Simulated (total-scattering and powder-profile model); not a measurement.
# RhI₃: the same G(r) from short and from long data

RhI₃ in the monoclinic space group C2/m, a = 6.866 Å, b = 11.893 Å, c = 7.108 Å and β = 107.1° (computed by DFT). G(r) was computed from the structure for neutrons, with the data cut at Q = 12, 16 and 30 Å⁻¹.

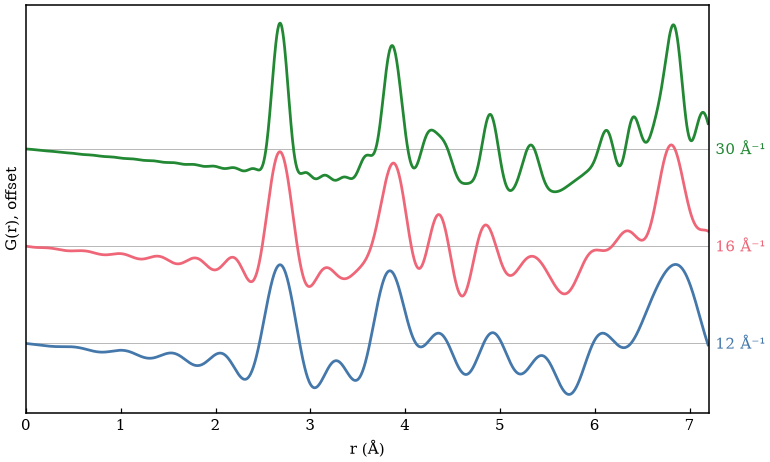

Two distances can be told apart only if they differ by about π/Q_max, which is 0.26 Å at 12 Å⁻¹ and 0.10 Å at 30 Å⁻¹. Thermal motion sets another limit: the pairs at the first distance alone give a peak about 0.18 Å wide, however far the data go. The cut also leaves ripples around every peak, with a period of about 2π/Q_max, 0.52 Å in the lowest curve. They are no distances, though they look like small peaks. The structure is taken as given: this run doesn't tell whether it is the form that the compound takes at room conditions.
